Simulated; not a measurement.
# The vacancy V_I in MgI2 (P-3m1) at charge 0

One charge state (0) of a vacancy in MgI2 (P-3m1), run in a cell of 54 host atoms with 1 I taken out.

Method: plane-wave PAW DFT, PBEsol and PBEsol with spin-orbit coupling; relaxation and single points of a defect supercell.

## 1. Starting point

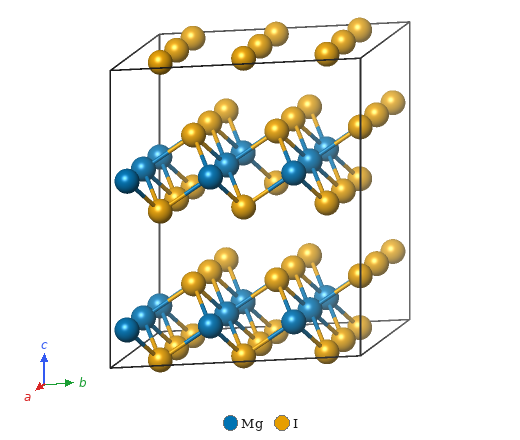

Start, viewed slightly off an axis; magnesium blue, iodine orange. Bonds to atoms that aren't drawn are left out. Some periodic images of atoms are drawn too.

The cell holds 53 atoms: 18 Mg and 35 I. Its edges and angles: a = 12.389 Å, b = 12.389 Å, c = 14.051 Å, α = 90.0°, β = 90.0°, γ = 120.0°. It derives from MgI2 (space group P-3m1). Nearest the centre at fractional (0.556, 0.444, 0.381): Mg45 at 2.91 Å, Mg51 at 2.91 Å, Mg27 at 2.91 Å, I46 at 4.10 Å, I23 at 4.10 Å, I28 at 4.10 Å, I21 at 4.13 Å, I44 at 4.13 Å.

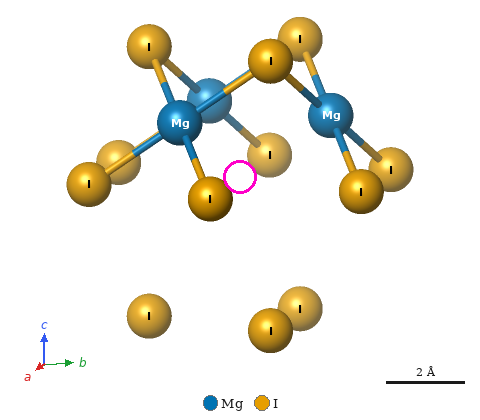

The atoms within 5 Å of the centre. A ring marks the centre wherever it is empty. Bonds to atoms that aren't drawn are left out.

Coordinates:

```xyz
53
Lattice="12.3894 0.0000 0.0000 -6.1947 10.7295 0.0000 0.0000 0.0000 14.0514" Properties=species:S:1:pos:R:3 pbc="T T T"
Mg    0.0000    0.0000    0.0000
I     0.0000    2.3843    1.6689
I     2.0649    1.1922    5.3568
Mg    0.0000    0.0000    7.0257
I     0.0000    2.3843    8.6946
I     2.0649    1.1922   12.3824
Mg   -2.0649    3.5765    0.0000
I    -2.0649    5.9608    1.6689
I     0.0000    4.7687    5.3568
Mg   -2.0649    3.5765    7.0257
I    -2.0649    5.9608    8.6946
I     0.0000    4.7687   12.3824
Mg   -4.1298    7.1530    0.0000
I    -4.1298    9.5373    1.6689
I    -2.0649    8.3452    5.3568
Mg   -4.1298    7.1530    7.0257
I    -4.1298    9.5373    8.6946
I    -2.0649    8.3452   12.3824
Mg    4.1298    0.0000    0.0000
I     4.1298    2.3843    1.6689
I     6.1947    1.1922    5.3568
Mg    4.1298    0.0000    7.0257
I     4.1298    2.3843    8.6946
I     6.1947    1.1922   12.3824
Mg    2.0649    3.5765    0.0000
I     2.0649    5.9608    1.6689
Mg    2.0649    3.5765    7.0257
I     2.0649    5.9608    8.6946
I     4.1298    4.7687   12.3824
Mg    0.0000    7.1530    0.0000
I     0.0000    9.5373    1.6689
I     2.0649    8.3452    5.3568
Mg    0.0000    7.1530    7.0257
I     0.0000    9.5373    8.6946
I     2.0649    8.3452   12.3824
Mg    8.2596    0.0000    0.0000
I     8.2596    2.3843    1.6689
I    10.3245    1.1922    5.3568
Mg    8.2596    0.0000    7.0257
I     8.2596    2.3843    8.6946
I    10.3245    1.1922   12.3824
Mg    6.1947    3.5765    0.0000
I     6.1947    5.9608    1.6689
I     8.2596    4.7687    5.3568
Mg    6.1947    3.5765    7.0257
I     6.1947    5.9608    8.6946
I     8.2596    4.7687   12.3824
Mg    4.1298    7.1530    0.0000
I     4.1298    9.5373    1.6689
I     6.1947    8.3452    5.3568
Mg    4.1298    7.1530    7.0257
I     4.1298    9.5373    8.6946
I     6.1947    8.3452   12.3824
```

Screening for the image-charge correction: ε∞ = (4.46, 4.46, 3.81), ε0 = (8.67, 8.67, 4.48), from a response run on this crystal (DFPT, PBEsol) at that run's own cell.

The cell's shortest repeat is 12.4 Å.

Spin is on, and the cell's moment is fixed at 1 μB.

## 2. Relaxation, PBEsol

Each atom starts 0.05 Å or so off its site in a random direction: a symmetric start keeps its symmetry, and would miss off-centre moves and Jahn–Teller distortions. Forces are taken at one point at (¼, ¼, ¼). The electron count is odd, so at least one spin is unpaired; this run locks the moment at 1 μB.

Contents of q0_M1.relax/input.yaml:

```yaml
crystal:
  lattice:
    - [4.12978682, 3.0e-08, 0.0]
    - [-2.06489344, 3.57650028, 0.0]
    - [0.0, 0.0, 7.02568695]
  atoms:
    - { symbol: Mg, position: [0.0, 0.0, 0.0] }
    - { symbol: I, position: [0.333333, 0.666667, 0.237548] }
    - { symbol: I, position: [0.666667, 0.333333, 0.762452] }
  supercell: [3, 3, 2]
  defects: [{ vacancy: 26 }]
basis:
  ecutwfc: 420
  xc_grid: 2
hamiltonian:
  xc: pbesol
  pseudopotentials: { kind: paw, paw: { folder: soft_1 }, xc_functional: pbe }
kpoints:
  mp_grid: { grid: [1, 1, 1], shift: [0.25, 0.25, 0.25] }
magnetization:
  spin_polarized: true
  initial_magnetization: 1
  spin_locking: { lock_magnetization: hard }
scf:
  occupations: { method: fixed }
  max_iter: 80
output:
  forces: true
  charged_corrections:
    epsilon: [4.46, 4.46, 3.81]
    static_epsilon: [8.67, 8.67, 4.48]
    defect_position: [0.555556, 0.444444, 0.381227]
relax:
  f_tol: 0.02
  max_steps: 60
  random_displacement: { amplitude: 0.05, seed: 7990 }
checkpoint:
  write: "../q0_M1.relax.run"
  compress: false
  write_wavefunctions: true
  write_every: 100000
```

The run is started by

```console
$ dft run input.yaml --threads 5 --pin off --max-ram 65945MiB --backend cuda --events-out ev --progress --plain --runs-dir out
```

Numbers of over 12 decimals in the logs are rounded to 6 here.

The program printed:

```text
[... repeated set-up lines and file paths are left out, and long positions are rounded to six places ...]
Engine: dft, x86_64-unknown-linux-gnu
Pseudopotentials: kind: paw
Pseudopotential: Mg, paw, valence charge 10, recommended cutoff 420 eV (normal), soft_1/Mg.paw
Pseudopotential: I, paw, valence charge 17, recommended cutoff 420 eV (normal), soft_1/I.paw
Functional definition: PBEsol
  exchange = pbesol_x
  correlation = pbesol_c
device memory: the entry about to start is reckoned to put 10.3 GiB on a device that reports 78.6 GiB free
GPU FFT provider: cuFFT
GPU libraries: cuBLAS 13.8.2, cuFFT 12.4.0, cuSOLVER 12.3.4
Crystal: 53 atoms, lattice volume = 1867.872 Å³
Basis set: ecut = 420 eV, 36557 PW (Γ), exchange–correlation on 180×180×192 points (8 copies of the dense FFT grid, shifted against one another)
Bands: 466, of which v1, the nominal top of the filled ones, is band 388 counted from 1 (387 counted from 0)
Symmetry: 1 space group operations
k-points: 1
Non-local potential: Mg, projectors of the file, l = 0: 3, l = 1: 2, l = 2: 1
Non-local potential: I, projectors of the file, l = 0: 2, l = 1: 2, l = 2: 2, l = 3: 1
PAW form: soft (Blöchl's): semilocal exchange-correlation on the pseudo side does not see the compensation charge
PAW frozen core: Mg, regenerated for the run's functional, and the local potential with it (the file was generated under x = pbe(κ = 0.804, μ = 0.219515), c = pbe(β = 0.066725))
PAW frozen core: I, regenerated for the run's functional, and the local potential with it (the file was generated under x = pbe(κ = 0.804, μ = 0.219515), c = pbe(β = 0.066725))
PAW one-centre angular grid: Mg, 110 points (default); XC on 64 Gauss nodes
PAW one-centre angular grid: I, 590 points (default); XC on 64 Gauss nodes
Starting moments: Σ|m| = 1 μB on 53 of 53 sites
Initial wavefunctions: pseudopotential atomic-orbital guess
GPU buffer pool allocated for 777600 grid points (all kernels)
GPU transforms: local potential and band sums: pruned to the plane-wave sphere, on 81×81×96
Functional: x = pbesol(κ = 0.804, μ = 0.123457), c = pbesol(β = 0.046)
SCF iter   1: F=—  HF=-294624.876138 eV  |F-HF|=—  |Δ(HF+E_count)|=         —  Δρ=2.08e-2 (↑1.98e-2 ↓2.08e-2)  dr2=7.44e1  dr2_m=4.15e-2  M=1.000 μB ∫|m|=1.016 μB  β_m=0.30  ethr=3.10e-3  ⟨swp⟩=5.0  Hψ=3382  notcnv=0  defer=144
preconditioner: auto → Resta (q_TF=auto, 2.356 Å⁻¹)  ε∞=3.2  [insulator: Δε(μ)=0.590 eV  Ē_g=9.716 eV  n_scr=406 (ndim 8)  ℏωp=14.4 eV  f_vac=0.103  ε∞_Penn≈3.2]
spin=Collinear: Resta preconditioning applied to the charge; magnetization (m = ρ↑ − ρ↓) channel mixes plain (no charge-response kernel on spin).
SCF iter   2: F=—  HF=-294610.706462 eV  |F-HF|=—  |Δ(HF+E_count)|=    1.42e1  Δρ=1.28e-2 (↑1.20e-2 ↓1.28e-2)  dr2=2.22e1  dr2_m=2.27e-2  M=1.000 μB ∫|m|=1.019 μB  β_m=0.47  ethr=3.10e-3  ⟨swp⟩=3.0  Hψ=1257  notcnv=0  defer=142
SCF iter   3: F=—  HF=-294605.343361 eV  |F-HF|=—  |Δ(HF+E_count)|=    5.36e0  Δρ=3.60e-3 (↑3.32e-3 ↓3.60e-3)  dr2=7.90e-1  dr2_m=2.67e-3  M=1.000 μB ∫|m|=1.035 μB  β_m=0.71  ethr=2.86e-3  ⟨swp⟩=3.5  Hψ=1035  notcnv=0  defer=147
SCF iter   4: F=—  HF=-294605.397521 eV  |F-HF|=—  |Δ(HF+E_count)|=   5.42e-2  Δρ=7.77e-4 (↑7.68e-4 ↓7.77e-4)  dr2=1.21e-1  dr2_m=4.59e-5  M=1.000 μB ∫|m|=1.044 μB  β_m=0.78  ethr=1.02e-4  ⟨swp⟩=3.5  Hψ=1833  notcnv=0  defer=153
SCF iter   5: F=—  HF=-294605.382405 eV  |F-HF|=—  |Δ(HF+E_count)|=   1.51e-2  Δρ=2.10e-4 (↑2.10e-4 ↓2.07e-4)  dr2=7.63e-3  dr2_m=3.88e-6  M=1.000 μB ∫|m|=1.044 μB  β_m=0.81  ethr=1.56e-5  ⟨swp⟩=4.0  Hψ=1013  notcnv=0  defer=153
SCF iter   6: F=—  HF=-294605.388255 eV  |F-HF|=—  |Δ(HF+E_count)|=   5.85e-3  Δρ=6.68e-5 (↑6.61e-5 ↓6.68e-5)  dr2=1.13e-3  dr2_m=2.88e-7  M=1.000 μB ∫|m|=1.043 μB  β_m=0.90  ethr=9.85e-7  ⟨swp⟩=3.0  Hψ=1219  notcnv=0  defer=153
SCF iter   7: F=—  HF=-294605.388860 eV  |F-HF|=—  |Δ(HF+E_count)|=   6.05e-4  Δρ=2.21e-5 (↑2.21e-5 ↓2.21e-5)  dr2=9.04e-5  dr2_m=1.46e-7  M=1.000 μB ∫|m|=1.043 μB  β_m=0.95  ethr=1.46e-7  ⟨swp⟩=3.0  Hψ=1005  notcnv=0  defer=153
SCF iter   8: F=—  HF=-294605.388831 eV  |F-HF|=—  |Δ(HF+E_count)|=   2.93e-5  Δρ=9.08e-6 (↑9.08e-6 ↓8.55e-6)  dr2=1.28e-5  dr2_m=1.44e-8  M=1.000 μB ∫|m|=1.043 μB  β_m=0.91  ethr=1.29e-9  ⟨swp⟩=5.5  Hψ=2878  notcnv=0
SCF iter   9: F=-294605.388839 eV  HF=-294605.388838 eV  |F-HF|=1.19e-6  |Δ(HF+E_count)|=   6.73e-6  Δρ=3.14e-6 (↑3.14e-6 ↓2.84e-6)  dr2=1.31e-6  dr2_m=2.46e-9  M=1.000 μB ∫|m|=1.043 μB  ethr=1.29e-9  ⟨swp⟩=4.5  Hψ=2473  notcnv=0
SCF 1 converged in 9 iterations: F = -294605.388839 eV  dr2 = 1.31e-6
  greatest PAW one-centre occupation: 1.000 electrons in one spin orbital (limit 2), on the Mg atom at site 44 (counted from 0), in its partial waves of l = 0
relax step   1: F+E_penalty+E_count = -294605.38883906 eV  Δ(F+E_penalty+E_count) = +0.000e0 eV  max|allowed force component| = 3.565e-1 eV/Å  Δτ_max = 0.0000 Å  (9 SCF iters, dr2 threshold 1.00e-5 eV, accepted)
[... the SCF cycles and remarks between the steps are left out from here to the last step ...]
relax step   2: F+E_penalty+E_count = -294605.56043004 eV  Δ(F+E_penalty+E_count) = -1.716e-1 eV  max|allowed force component| = 1.729e-1 eV/Å  Δτ_max = 0.1649 Å  (6 SCF iters, dr2 threshold 7.94e-6 eV, accepted)
relax step   3: F+E_penalty+E_count = -294605.65225304 eV  Δ(F+E_penalty+E_count) = -9.182e-2 eV  max|allowed force component| = 2.664e-2 eV/Å  Δτ_max = 0.0803 Å  (6 SCF iters, dr2 threshold 1.87e-6 eV, accepted)
SCF iter   1: F=—  HF=-294605.650899 eV  |F-HF|=—  |Δ(HF+E_count)|=         —  Δρ=3.25e-4 (↑2.96e-4 ↓3.25e-4)  dr2=4.38e-3  dr2_m=1.51e-5  M=1.000 μB ∫|m|=1.042 μB  β_m=0.30  ethr=5.00e-6  ⟨swp⟩=7.0  Hψ=1964  notcnv=0  defer=153
SCF iter   2: F=—  HF=-294605.650467 eV  |F-HF|=—  |Δ(HF+E_count)|=   4.32e-4  Δρ=2.31e-4 (↑2.10e-4 ↓2.31e-4)  dr2=2.05e-3  dr2_m=7.56e-6  M=1.000 μB ∫|m|=1.042 μB  β_m=0.63  ethr=5.65e-7  ⟨swp⟩=2.0  Hψ=1215  notcnv=0  defer=153
SCF iter   3: F=—  HF=-294605.650587 eV  |F-HF|=—  |Δ(HF+E_count)|=   1.20e-4  Δρ=1.98e-5 (↑1.86e-5 ↓1.98e-5)  dr2=1.92e-5  dr2_m=1.55e-7  M=1.000 μB ∫|m|=1.042 μB  β_m=0.72  ethr=2.64e-7  ⟨swp⟩=2.0  Hψ=1561  notcnv=0  defer=153
SCF iter   4: F=—  HF=-294605.653570 eV  |F-HF|=—  |Δ(HF+E_count)|=   2.98e-3  Δρ=5.10e-6 (↑4.95e-6 ↓5.10e-6)  dr2=1.83e-6  dr2_m=1.27e-8  M=1.000 μB ∫|m|=1.042 μB  β_m=0.86  ethr=2.47e-9  ⟨swp⟩=2.5  Hψ=1558  notcnv=0  defer=153
SCF iter   5: F=—  HF=-294605.653571 eV  |F-HF|=—  |Δ(HF+E_count)|=   6.42e-7  Δρ=1.02e-6 (↑1.01e-6 ↓1.02e-6)  dr2=1.86e-7  dr2_m=4.78e-10  M=1.000 μB ∫|m|=1.042 μB  β_m=0.88  ethr=2.36e-10  ⟨swp⟩=2.5  Hψ=1347  notcnv=0  defer=153
SCF iter   6: F=-294605.653571 eV  HF=-294605.653571 eV  |F-HF|=2.85e-9  |Δ(HF+E_count)|=   2.67e-8  Δρ=3.82e-7 (↑3.82e-7 ↓3.69e-7)  dr2=3.01e-8  dr2_m=5.86e-11  M=1.000 μB ∫|m|=1.042 μB  ethr=1.29e-11  ⟨swp⟩=4.5  Hψ=2705  notcnv=0
SCF 4 converged in 6 iterations: F = -294605.653571 eV  dr2 = 3.01e-8
relax step   4: F+E_penalty+E_count = -294605.65357056 eV  Δ(F+E_penalty+E_count) = -1.318e-3 eV  max|allowed force component| = 5.449e-3 eV/Å  Δτ_max = 0.0152 Å  (6 SCF iters, accepted)
NSCF: frozen V_eff on 1 k-points
the band table was solved once a step of the walk had ended and its energy, with any forces and stress, was formed, with the checks that follow a solve (5556 applications of the Hamiltonian). They found nothing against the state; [...]
SCF converged after 6 iterations
Stability checked in part: among states of this total moment the steps that led to this state did not find it unstable. No probe was made; neither looks for a lower state of another moment (fixed_total_moment; see scf.lower_state_search)
Magnetization: 1.0000 μB (388.0000 up, 387.0000 down)
Absolute magnetization: 1.0353 μB (∫|ρ↑−ρ↓|, with the PAW one-centre terms)
Spin contamination: 0.0022 ħ² per cell (⟨S²⟩ above its minimum at these occupations)
Per-site moments (μB) at R_I (Å): [(0.000158024, 1.199803), (0.000128723, 1.199961), (0.010830, 1.198126), [... 50 left out ...]
Free energy (F): -294605.653571 eV
Harris-Foulkes:  -294605.653571 eV  (|F-HF|=2.85e-9)
Internal energy: -294605.653571 eV  (E = F + TS)
E sigma→0 (E₀):  -294605.653571 eV
Fermi energy:    6.776550 (↑ 6.776550, ↓ 4.313124) eV
--- Per-component energies (eV) ---
  E_band       = -20129.071307
  E_kinetic    = 6851.404973
  E_local      = -114805.100127  (includes V_loc(G=0)·N_el)
  E_nonlocal   = 7657.395303
  E_hartree    = 48502.100820
  E_xc         = -4224.618471
  E_vxc        = -4494.772702  (∫ρ·V_xc dr)
  E_paw        = -169885.151417  (= ΣΔE_a)
  E_vpaw       = -12342.110169  (= ΣTr[D̂ρ^β])
  E_aug_tail   = -0.089261  (compensation charges beyond the density's cutoff)
  E_ewald      = -68717.079667
  E_core_change = 15.484277  (= ΣΔE_core)
  E_smearing   = -0.000000  (= −TS)
  E_closure    = 0.000000  (closes the sum)
  Σ components = -294605.653571   (vs F -294605.653571, Δ=0.00e0)
--- Forces (eV/Å), atoms counted from 1 ---
  atom   1  Mg    -0.00074187     0.00004248    -0.00316034
  atom   2  I      0.00105414    -0.00030475     0.00109837
  atom   3  I      0.00198571     0.00230542    -0.00137141
  [... 17 atoms left out ...]
  atom  21  I      0.00243409    -0.00458584    -0.00157373
  [... 1 atom left out ...]
  atom  23  I     -0.00094304    -0.00154382    -0.00107917
  [... 3 atoms left out ...]
  atom  27  Mg     0.00075555    -0.00230280     0.00241089
  atom  28  I      0.00330365    -0.00077516    -0.00318258
  [... 15 atoms left out ...]
  atom  44  I      0.00369562     0.00010524    -0.00036046
  atom  45  Mg    -0.00145111     0.00104874    -0.00110946
  atom  46  I      0.00160260     0.00173926    -0.00164824
  [... 3 atoms left out ...]
  atom  50  I     -0.00189460    -0.00544916    -0.00162970
  atom  51  Mg    -0.00144883     0.00223847     0.00327232
  [... 2 atoms left out ...]
  max |Σ_I F_I| component: 4.12e-5 eV/Å
--- Band table (eV) ---
  k-point 0 ↑: bands = ["-70.3536", "-70.3439", "-70.3242", "-70.3160", [... 458 left out ...] "11.6547", "11.6738", "11.6949", "11.7447"]
  k-point 0 ↓: bands = ["-70.3386", "-70.3277", "-70.3242", "-70.3156", [... 458 left out ...] "11.6733", "11.6885", "11.7128", "11.7569"]
--- Relaxed structure (4 steps of the walk, 4 accepted, 0 SCFs on fresh bases) ---
  F+E_penalty+E_count = -294605.65357056 eV   max|allowed force component| = 5.449e-3 eV/Å
  atoms:
    - { symbol: Mg, position: [0.000475, 0.000483, 6.281585752230779e-5] }
    - { symbol: I, position: [0.112021, 0.222504, 0.118882] }
    - { symbol: I, position: [0.226545, 0.115642, 0.381165] }
    [... 17 atoms left out ...]
    - { symbol: I, position: [0.555114, 0.116392, 0.380840] }
    [... 1 atom left out ...]
    - { symbol: I, position: [0.443221, 0.219875, 0.622975] }
    [... 3 atoms left out ...]
    - { symbol: Mg, position: [0.341510, 0.337262, 0.503278] }
    - { symbol: I, position: [0.443755, 0.556095, 0.623392] }
    [... 15 atoms left out ...]
    - { symbol: I, position: [0.884075, 0.445199, 0.380682] }
    - { symbol: Mg, position: [0.661514, 0.339159, 0.501584] }
    - { symbol: I, position: [0.780841, 0.557146, 0.623208] }
    [... 3 atoms left out ...]
    - { symbol: I, position: [0.884781, 0.773658, 0.380912] }
    - { symbol: Mg, position: [0.662470, 0.657197, 0.502613] }
    [... 2 atoms left out ...]
```

Wall time 8.5 s (1 × NVIDIA H100 80GB HBM3 with 5 threads of AMD EPYC 7R13 (Zen 3), shared host); peak memory 2.9 GiB; 17 s of CPU time.

The steps of the relaxation:

```csv
step,energy less that of the first step (eV),largest force component (eV/Å)
1,0.0000,0.3565
2,-0.1716,0.1729
3,-0.2634,0.0266
4,-0.2647,0.0054
```

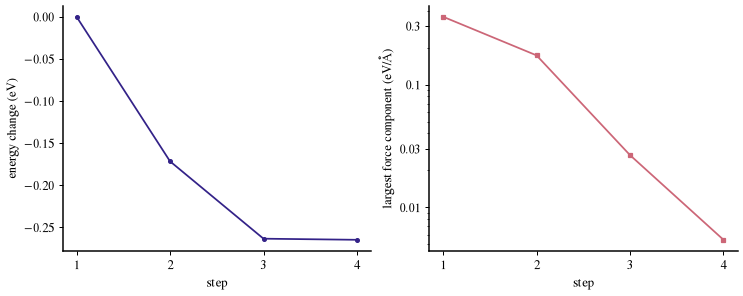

Energy and largest force along the relaxation.

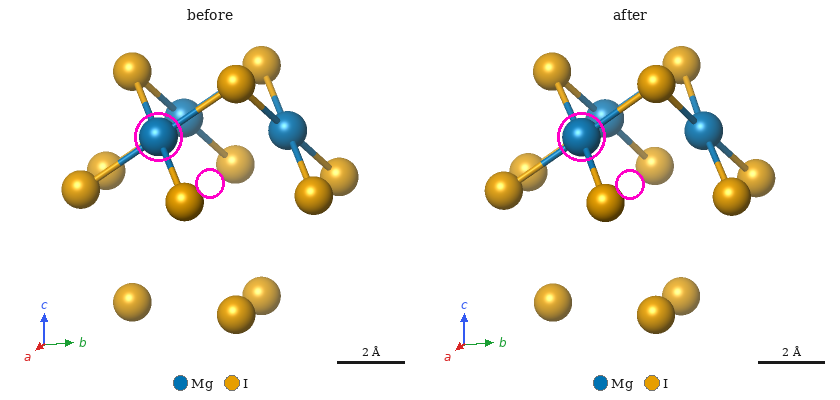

Before and after: the atoms that start within 5 Å of the centre. Mg45, which moves most, is ringed if it is among them. A ring with no atom in it marks the empty centre. Bonds to atoms that aren't drawn are left out.

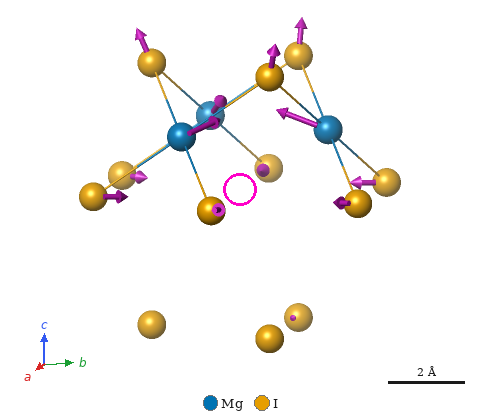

Displacements in the relaxation from the typed sites near the centre, exaggerated, the mean shift taken out; the longest in the cell stands for 0.12 Å. A ring marks the centre wherever it is empty. Bonds to atoms that aren't drawn are left out.

The atoms that moved most (Å, from the sites as typed, ahead of the random displacement, the mean shift of all atoms taken out):

```csv
atom,dx,dy,dz,length
Mg45,-0.102,0.060,0.023,0.121
Mg51,0.004,-0.104,0.038,0.111
Mg27,0.074,0.040,0.047,0.097
I46,0.026,0.015,0.064,0.070
I21,-0.041,0.054,-0.004,0.068
I32,0.031,-0.061,0.002,0.068
I28,-0.014,0.004,0.066,0.068
I44,-0.067,0.006,-0.006,0.067
```

The largest force component ends at 0.0054 eV/Å, within the tolerance of 0.02 eV/Å. The energy fell by 0.26 eV, counted from the randomly displaced start.

Neighbours of the ideal centre at the end:

```csv
atom,distance (Å)
Mg45,2.828
Mg51,2.850
Mg27,2.866
I21,4.062
I9,4.062
I32,4.062
I44,4.065
I3,4.075
I50,4.079
```

(Continued in part 2 of 2.)

[Logs are printed without paths, hosts, clocks, repeated set-up lines and the standing remarks that a program may print on its own settings, such as how far it seeks lower states.]

[Hosts, paths, dates, database ids (printed as entryN), source tags and the programs' standing remarks are cut or masked in the printed files.]

[A defect's name tells the site on which it was built; relaxed atoms can leave that site.]

[For some hosts the program warned that the k-mesh of the response run may be too coarse for force constants and the static dielectric constant; such warnings are not shown here.]
